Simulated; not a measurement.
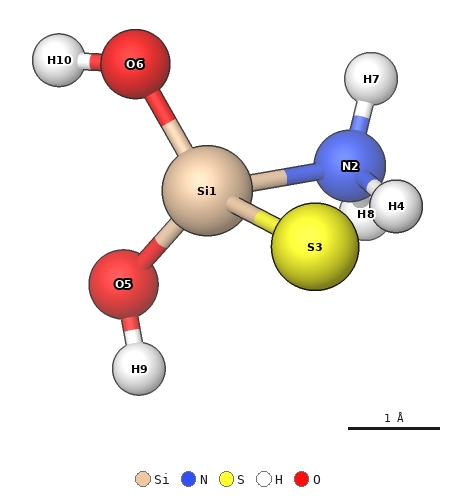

Fig. 1: The input geometry (ball-and-stick view, seen at a tilt; atoms are numbered from 1 in the order of the input). Bond lengths as drawn: H–N 1.01 to 1.31 Å, H–O 0.95 Å, N–Si 1.86 Å, O–Si 1.62 to 1.63 Å and S–Si 2.07 Å.

**Geometry relaxation of SiNH5SO2**

SiNH5SO2, computed with RKS PBE0-D4/def2-SVP.

The input holds or restrains some coordinates. Forces given for the steps count only the free coordinates. Figures and captions count atoms from 1; the log counts them from 0 in places.

Output
```
Functional definition: PBE0
  name "PBE0"
  cite "Adamo & Barone, J. Chem. Phys. 110, 6158 (1999) doi:10.1063/1.478522"
  cite "Perdew, Burke & Ernzerhof, Phys. Rev. Lett. 77, 3865 (1996) doi:10.1103/PhysRevLett.77.3865"
  parent pbe
  parameter a = 0.25
  parameter kappa = 0.804
  parameter beta = 0.06672455060314922
  exchange = (1 - a)*pbe_x(kappa = kappa, mu = beta*pi^2/3) + a*exact_x
  correlation = pbe_c(beta = beta)
1055 factors; integrals over basis functions are off by at most 3.3e-4 eV
mean field evaluation 1: about -24349.0692 eV, gradient 7.2e1 eV
mean field evaluation 2: about -24341.5516 eV, gradient 9.6e1 eV
mean field evaluation 4: about -24358.3124 eV, gradient 2.4e0 eV
mean field evaluation 8: about -24358.3415 eV, gradient 5.8e-2 eV
mean field -24358.34146855 eV, -895.1525382925 hartree, gradient 4.2e-5 eV, S^2 0.000000; 0 other end points of the search recorded, 0 dependent functions left out
the calculation of the forces begins
reference -24358.34149174 eV, -895.1525391445 hartree; 29, 29 occupied and 74, 74 virtual orbitals, 1055 factors
relax step   1: F+E_penalty+E_count = -24358.55390271 eV  Δ(F+E_penalty+E_count) = +0.000e0 eV  max|allowed force component| = 1.747e0 eV/Å  Δτ_max = 0.0000 Å  (26 SCF iters, accepted)
  distance N 1 - H 3 held at 1.312912 Å   reaction = +5.1892e-1 eV/Å
  distance Si 0 - N 1 held at 1.857816 Å   reaction = +2.9867e-1 eV/Å
  distance S 2 - H 3 held at 1.711170 Å   reaction = -1.7214e-1 eV/Å
these checks for a lower state are left out or cut short: starts, cluster_reference, orbital_swaps, neighbouring_geometries, increment
1055 factors; integrals over basis functions are off by at most 3.5e-4 eV
mean field evaluation 16: about -24358.2896 eV, gradient 7.1e0 eV
mean field -24358.42613644 eV, -895.1556497799 hartree, gradient 1.6e-5 eV, S^2 0.000000; 0 other end points of the search recorded, 0 dependent functions left out
the calculation of the forces begins
reference -24358.42615928 eV, -895.1556506192 hartree; 29, 29 occupied and 74, 74 virtual orbitals, 1055 factors
relax step   2: F+E_penalty+E_count = -24358.63225128 eV  Δ(F+E_penalty+E_count) = -7.835e-2 eV  max|allowed force component| = 5.709e-1 eV/Å  Δτ_max = 0.1575 Å  (28 SCF iters, accepted)
  distance N 1 - H 3 held at 1.312912 Å   reaction = +1.7215e-1 eV/Å
  distance Si 0 - N 1 held at 1.857816 Å   reaction = -3.9025e-2 eV/Å
  distance S 2 - H 3 held at 1.711170 Å   reaction = +2.7004e-2 eV/Å
these checks for a lower state are left out or cut short: starts, cluster_reference, orbital_swaps, neighbouring_geometries, increment
1055 factors; integrals over basis functions are off by at most 3.4e-4 eV
mean field -24358.46732639 eV, -895.1571634826 hartree, gradient 4.4e-5 eV, S^2 0.000000; 0 other end points of the search recorded, 0 dependent functions left out
the calculation of the forces begins
reference -24358.46734924 eV, -895.1571643224 hartree; 29, 29 occupied and 74, 74 virtual orbitals, 1055 factors
relax step   3: F+E_penalty+E_count = -24358.67505122 eV  Δ(F+E_penalty+E_count) = -4.280e-2 eV  max|allowed force component| = 3.329e-1 eV/Å  Δτ_max = 0.0518 Å  (27 SCF iters, accepted)
  distance N 1 - H 3 held at 1.312912 Å   reaction = +2.7846e-1 eV/Å
  distance Si 0 - N 1 held at 1.857816 Å   reaction = -5.9617e-2 eV/Å
  distance S 2 - H 3 held at 1.711170 Å   reaction = -1.7321e-1 eV/Å
these checks for a lower state are left out or cut short: starts, cluster_reference, orbital_swaps, neighbouring_geometries, increment
1055 factors; integrals over basis functions are off by at most 3.5e-4 eV
mean field evaluation 32: about -24358.4446 eV, gradient 8.3e-4 eV
mean field -24358.44460260 eV, -895.1563283989 hartree, gradient 2.7e-5 eV, S^2 0.000000; 0 other end points of the search recorded, 0 dependent functions left out
the calculation of the forces begins
reference -24358.44462488 eV, -895.1563292176 hartree; 29, 29 occupied and 74, 74 virtual orbitals, 1055 factors
relax step   4: F+E_penalty+E_count = -24358.65166785 eV  Δ(F+E_penalty+E_count) = +2.338e-2 eV  max|allowed force component| = 8.775e-1 eV/Å  Δτ_max = 0.1350 Å  (28 SCF iters, rejected (line search))
  distance N 1 - H 3 held at 1.312912 Å   reaction = +4.9961e-1 eV/Å
  distance Si 0 - N 1 held at 1.857816 Å   reaction = +1.1564e-1 eV/Å
  distance S 2 - H 3 held at 1.711170 Å   reaction = -2.4852e-1 eV/Å
these checks for a lower state are left out or cut short: starts, cluster_reference, orbital_swaps, neighbouring_geometries, increment
1055 factors; integrals over basis functions are off by at most 3.4e-4 eV
mean field -24358.48297438 eV, -895.1577385356 hartree, gradient 1.3e-5 eV, S^2 0.000000; 0 other end points of the search recorded, 0 dependent functions left out
the calculation of the forces begins
reference -24358.48299695 eV, -895.1577393651 hartree; 29, 29 occupied and 74, 74 virtual orbitals, 1055 factors
relax step   5: F+E_penalty+E_count = -24358.69079274 eV  Δ(F+E_penalty+E_count) = -1.574e-2 eV  max|allowed force component| = 3.226e-1 eV/Å  Δτ_max = 0.0662 Å  (28 SCF iters, accepted)
  distance N 1 - H 3 held at 1.312912 Å   reaction = +3.7948e-1 eV/Å
  distance Si 0 - N 1 held at 1.857816 Å   reaction = -7.1656e-3 eV/Å
  distance S 2 - H 3 held at 1.711170 Å   reaction = -2.1736e-1 eV/Å
these checks for a lower state are left out or cut short: starts, cluster_reference, orbital_swaps, neighbouring_geometries, increment
1055 factors; integrals over basis functions are off by at most 3.5e-4 eV
mean field -24358.48724055 eV, -895.1578953146 hartree, gradient 8.0e-5 eV, S^2 0.000000; 0 other end points of the search recorded, 0 dependent functions left out
the calculation of the forces begins
reference -24358.48726307 eV, -895.1578961423 hartree; 29, 29 occupied and 74, 74 virtual orbitals, 1055 factors
relax step   6: F+E_penalty+E_count = -24358.69505849 eV  Δ(F+E_penalty+E_count) = -4.266e-3 eV  max|allowed force component| = 1.079e-1 eV/Å  Δτ_max = 0.0836 Å  (26 SCF iters, accepted)
  distance N 1 - H 3 held at 1.312912 Å   reaction = +3.1898e-1 eV/Å
  distance Si 0 - N 1 held at 1.857816 Å   reaction = +7.7933e-2 eV/Å
  distance S 2 - H 3 held at 1.711170 Å   reaction = -1.9781e-1 eV/Å
these checks for a lower state are left out or cut short: starts, cluster_reference, orbital_swaps, neighbouring_geometries, increment
1055 factors; integrals over basis functions are off by at most 3.5e-4 eV
mean field -24358.48892181 eV, -895.1579570997 hartree, gradient 4.3e-5 eV, S^2 0.000000; 0 other end points of the search recorded, 0 dependent functions left out
the calculation of the forces begins
reference -24358.48894430 eV, -895.1579579264 hartree; 29, 29 occupied and 74, 74 virtual orbitals, 1055 factors
relax step   7: F+E_penalty+E_count = -24358.69668253 eV  Δ(F+E_penalty+E_count) = -1.624e-3 eV  max|allowed force component| = 3.961e-2 eV/Å  Δτ_max = 0.0151 Å  (27 SCF iters, accepted)
  distance N 1 - H 3 held at 1.312912 Å   reaction = +3.4312e-1 eV/Å
  distance Si 0 - N 1 held at 1.857816 Å   reaction = +2.6089e-2 eV/Å
  distance S 2 - H 3 held at 1.711170 Å   reaction = -2.0123e-1 eV/Å
1055 factors; integrals over basis functions are off by at most 3.5e-4 eV
mean field evaluation 64: about -24358.4889 eV, gradient 1.6e-3 eV
```

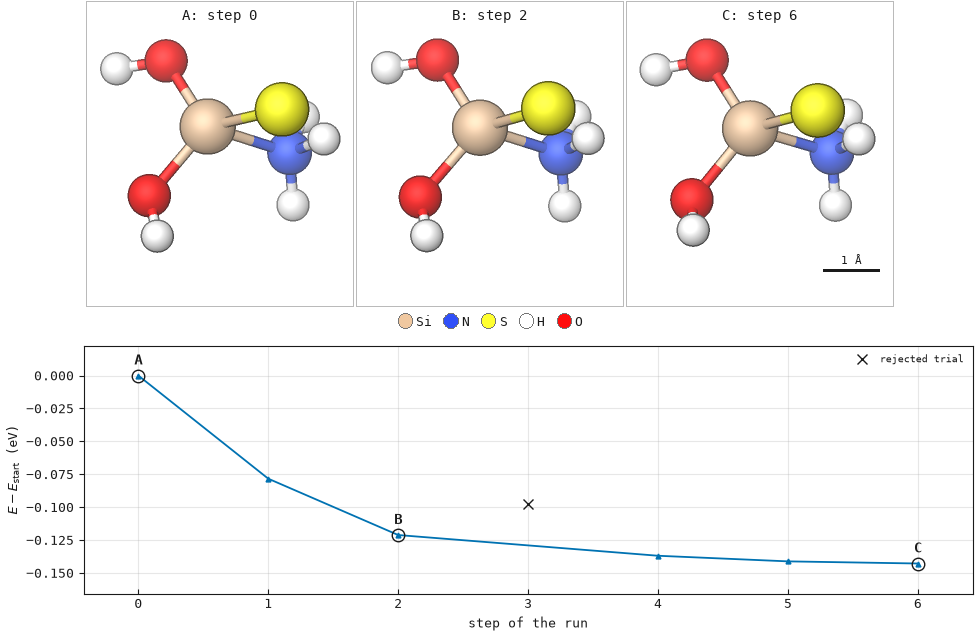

Fig. 2: Frames of the restrained relaxation (ball-and-stick view, seen at a tilt) above the curves, on which the letters mark them (the first geometry is step 0 here and step 1 in the log).

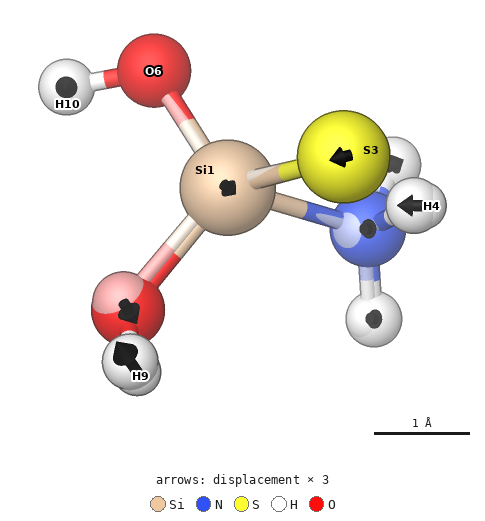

Fig. 3: Start (faint) and end (solid) with the displacements as black arrows, magnified 3 times (ball-and-stick view, seen at a tilt). The two geometries are laid on each other by the best rigid fit. The energy falls by 0.143 eV in 6 geometry steps. Largest force component: 1.7 eV/Å at the start, 0.04 eV/Å at the end. The line search rejected the trial step at point 3 (counted from 0) and went back. H9 moves most after the best rigid fit: 0.19 Å. By element the largest moves are H 0.19 Å, O 0.11 Å, S 0.08 Å, N 0.07 Å, Si 0.07 Å. Among the contacts that change: Si1–O6 1.616 → 1.651 Å, Si1–O5 1.631 → 1.661 Å, Si1–S3 2.072 → 2.043 Å, N2–H7 1.012 → 1.021 Å. Among the angles that change: Si1–N2–H4 81.5° → 74.9°, Si1–O5–H9 119.2° → 114.4°, Si1–O6–H10 119.3° → 115.0°. (Atoms are counted from 1 in the order of the input.)

```
mean field -24358.48892181 eV, -895.1579570997 hartree, gradient 4.3e-5 eV, S^2 0.000000; 1 other end points of the search recorded, 0 dependent functions left out
the calculation of the forces begins
reference -24358.48894430 eV, -895.1579579264 hartree; 29, 29 occupied and 74, 74 virtual orbitals, 1055 factors
Total energy: -24358.69670502 eV, -895.1655929920 hartree
Atom 0 at    -0.479633    -0.239843    -0.024819 Å, force     0.010916     0.004034     0.036610 eV/Å
Atom 1 at     1.307994     0.218820    -0.238126 Å, force    -0.145021    -0.120627    -0.303620 eV/Å
Atom 2 at    -0.605350    -0.710723    -2.009280 Å, force    -0.180920    -0.060516    -0.079066 eV/Å
Atom 3 at     0.896402    -0.122986    -1.437083 Å, force     0.277803     0.164961     0.376341 eV/Å
Atom 4 at    -1.283745     1.077672     0.588100 Å, force     0.022528    -0.026361     0.020494 eV/Å
Atom 5 at    -0.527011    -1.391096     1.158064 Å, force     0.015054     0.025508    -0.014989 eV/Å
Atom 6 at     1.992557    -0.412242     0.180141 Å, force    -0.002206     0.011952     0.010691 eV/Å
Atom 7 at     1.577715     1.188310    -0.069207 Å, force     0.010012     0.000654    -0.007627 eV/Å
Atom 8 at    -1.796896     1.567086    -0.061947 Å, force    -0.007878     0.007559    -0.034524 eV/Å
Atom 9 at    -1.081932    -1.174998     1.914057 Å, force    -0.000288    -0.007164    -0.004310 eV/Å
Dipole moment:     0.398477     0.557962     0.598282 e Å
```

Trajectory as extended XYZ (Å, eV, eV/Å), 7 frames, from step=1 to step=7
```
10
Properties=species:S:1:pos:R:3:forces:R:3 step=1 energy=-24358.55390
Si   -0.5362   -0.2763   -0.0196    0.7971   0.2283  -1.7845
N     1.2391    0.2189   -0.2532    0.3340   0.0047  -0.4201
S    -0.5330   -0.7307   -2.0412   -0.5748  -0.2505   0.0025
H     0.9699   -0.1248   -1.4914   -0.3456   0.1457   0.9407
O    -1.3574    0.9999    0.5790   -0.3267   0.4048   0.6375
O    -0.5456   -1.3765    1.1644    0.1354  -0.9318   0.3812
H     1.9221   -0.3862    0.1847    0.2920  -0.2684   0.2467
H     1.5100    1.1802   -0.0807    0.0607   0.3665   0.0935
H    -1.6556    1.6819   -0.0170   -0.1664   0.1932  -0.3339
H    -1.0132   -1.1864    1.9749   -0.2057   0.1075   0.2364
10
Properties=species:S:1:pos:R:3:forces:R:3 step=2 energy=-24358.63225
Si   -0.4903   -0.2569   -0.0456   -0.2030  -0.0157  -0.5444
N     1.2917    0.2369   -0.2245   -0.1274  -0.0647  -0.1687
S    -0.6166   -0.7629   -2.0384    0.1572   0.1800   0.5261
H     0.8415   -0.1342   -1.4006    0.5586   0.1213  -0.1415
O    -1.3476    1.0087    0.5550   -0.1169   0.4550   0.3132
O    -0.5346   -1.3883    1.1261    0.1117  -0.5709   0.3453
H     1.9822   -0.3824    0.2072   -0.1268  -0.0176  -0.0949
H     1.5707    1.2077   -0.0598   -0.1389  -0.1080  -0.1056
H    -1.6769    1.6746   -0.0529   -0.0513  -0.0658  -0.1241
H    -1.0198   -1.2033    1.9333   -0.0631   0.0864  -0.0055
10
Properties=species:S:1:pos:R:3:forces:R:3 step=3 energy=-24358.67505
Si   -0.4968   -0.2553   -0.0402   -0.0858   0.0955  -0.1389
N     1.2857    0.2313   -0.2336   -0.0062  -0.0804  -0.2685
S    -0.5998   -0.7490   -2.0167   -0.0766  -0.0451  -0.1050
H     0.8843   -0.1318   -1.4297    0.3082   0.1476   0.2791
O    -1.3437    1.0246    0.5646   -0.0455   0.2715   0.2362
O    -0.5371   -1.3942    1.1364    0.0883  -0.3329   0.1732
H     1.9715   -0.3888    0.2009   -0.0458  -0.0160  -0.0260
H     1.5619    1.2011   -0.0706   -0.0651  -0.0224  -0.0400
H    -1.6983    1.6705   -0.0521   -0.0181  -0.1029  -0.0945
H    -1.0275   -1.2083    1.9409   -0.0535   0.0851  -0.0155
10
Properties=species:S:1:pos:R:3:forces:R:3 step=4 energy=-24358.65167 accepted=F
Si   -0.4941   -0.2401   -0.0605    0.2137  -0.1046   0.8661
N     1.2967    0.2194   -0.2437   -0.3049  -0.1147  -0.5286
S    -0.5823   -0.7482   -2.0389   -0.3294   0.0805   0.0436
H     0.9016   -0.1388   -1.4434    0.4190   0.2069   0.4483
O    -1.2592    1.0813    0.6342    0.4487  -0.7195  -0.0943
O    -0.5181   -1.3775    1.1523    0.0431   0.0300  -0.4302
H     1.9703   -0.4026    0.2027    0.0289   0.0318   0.0258
H     1.5326    1.1970   -0.0725    0.0997  -0.0250  -0.0102
H    -1.7594    1.5549   -0.0186   -0.5252   0.5874  -0.4511
H    -1.0881   -1.1454    1.8884   -0.0938   0.0271   0.1306
10
Properties=species:S:1:pos:R:3:forces:R:3 step=5 energy=-24358.69079
Si   -0.4937   -0.2478   -0.0394    0.0061   0.0270   0.2478
N     1.2920    0.2245   -0.2386   -0.1098  -0.1213  -0.3575
S    -0.5947   -0.7356   -2.0192   -0.2136  -0.0351  -0.1008
H     0.8980   -0.1330   -1.4389    0.2921   0.1750   0.4091
O    -1.3022    1.0585    0.5969   -0.1331   0.1695  -0.3226
O    -0.5281   -1.3966    1.1468    0.0221  -0.0282  -0.0663
H     1.9718   -0.3979    0.1994    0.0130   0.0058   0.0062
H     1.5539    1.1970   -0.0748    0.0113  -0.0037  -0.0094
H    -1.7425    1.6215   -0.0573    0.1303  -0.2247   0.2181
H    -1.0543   -1.1906    1.9251   -0.0183   0.0356  -0.0246
10
Properties=species:S:1:pos:R:3:forces:R:3 step=6 energy=-24358.69506
Si   -0.4780   -0.2452   -0.0253    0.0248   0.1196  -0.1170
N     1.3082    0.2178   -0.2406   -0.1825  -0.1087  -0.2646
S    -0.6029   -0.7172   -2.0116   -0.1817  -0.0482  -0.0379
H     0.8925   -0.1115   -1.4416    0.2952   0.1070   0.3755
O    -1.2714    1.0821    0.5805    0.0096  -0.0487   0.0799
O    -0.5263   -1.3922    1.1580   -0.0025  -0.0158   0.0425
H     1.9853   -0.4164    0.1851    0.0292   0.0116  -0.0308
H     1.5761    1.1860   -0.0623    0.0092   0.0085   0.0034
H    -1.8050    1.5659   -0.0563    0.0000  -0.0085  -0.0626
H    -1.0783   -1.1693    1.9140   -0.0012  -0.0169   0.0116
10
Properties=species:S:1:pos:R:3:forces:R:3 step=7 energy=-24358.69668
Si   -0.4796   -0.2398   -0.0248    0.0109   0.0040   0.0366
N     1.3080    0.2188   -0.2381   -0.1450  -0.1206  -0.3036
S    -0.6054   -0.7107   -2.0093   -0.1809  -0.0605  -0.0791
H     0.8964   -0.1230   -1.4371    0.2778   0.1650   0.3763
O    -1.2837    1.0777    0.5881    0.0225  -0.0264   0.0205
O    -0.5270   -1.3911    1.1581    0.0151   0.0255  -0.0150
H     1.9926   -0.4122    0.1801   -0.0022   0.0120   0.0107
H     1.5777    1.1883   -0.0692    0.0100   0.0007  -0.0076
H    -1.7969    1.5671   -0.0619   -0.0079   0.0076  -0.0345
H    -1.0819   -1.1750    1.9141   -0.0003  -0.0072  -0.0043
```

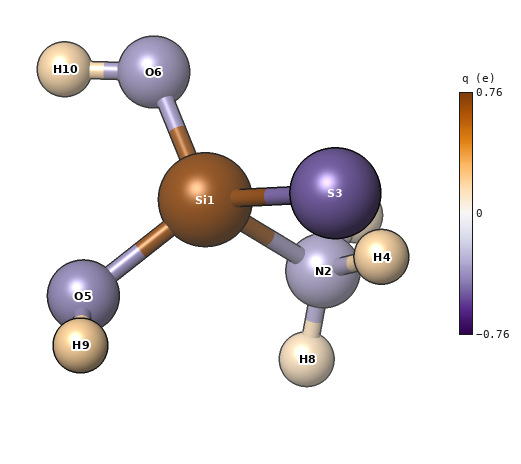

Fig. 4: Mulliken charges, as the colour of each atom (ball-and-stick view, seen at a tilt; atoms are numbered from 1 in the order of the input). By element: Si +0.72, N −0.36, S −0.50, H +0.16 to +0.21 and O −0.41 to −0.39 e.

The run was set up as follows.

Input file
```yaml
crystal:
  periodic: [false, false, false]
  atoms:
    - {symbol: Si, position_ang: [-0.536200, -0.276300, -0.019600]}
    - {symbol: N, position_ang: [1.239100, 0.218900, -0.253200]}
    - {symbol: S, position_ang: [-0.533000, -0.730700, -2.041200]}
    - {symbol: H, position_ang: [0.969900, -0.124800, -1.491400]}
    - {symbol: O, position_ang: [-1.357400, 0.999900, 0.579000]}
    - {symbol: O, position_ang: [-0.545600, -1.376500, 1.164400]}
    - {symbol: H, position_ang: [1.922100, -0.386200, 0.184700]}
    - {symbol: H, position_ang: [1.510000, 1.180200, -0.080700]}
    - {symbol: H, position_ang: [-1.655600, 1.681900, -0.017000]}
    - {symbol: H, position_ang: [-1.013200, -1.186400, 1.974900]}
basis:
  gaussian: {orbitals: def2-SVP}
hamiltonian: {xc: pbe0, dispersion: d4}
relax: {f_tol: 0.04, max_steps: 150, escape_saddle: false, constraints: [{distance: [1, 3]}, {distance: [0, 1]}, {distance: [2, 3]}]}
```

Command:
```bash
dft run in.yaml --threads 4 --pin off --events-out ev --progress --plain --max-ram 9574MiB
```

Key numbers

| quantity | value |
| --- | --- |
| outcome | converged under the restraints of the input |
| total energy | −24358.6967 eV |
| mean-field energy | −24358.4889 eV |
| dispersion energy | −0.2078 eV |
| SCF solution under orbital rotations | stable |
| largest force (length of the vector) at the end, held atoms and coordinates included | 0.496 eV/Å |
| dipole moment | 4.37 D |
| hardware | 4 threads of Arm Neoverse V1, 23 GiB of memory available, shared host |
| wall time | 13 s (CPU time 46 s) |
| peak memory | 0.23 GiB |
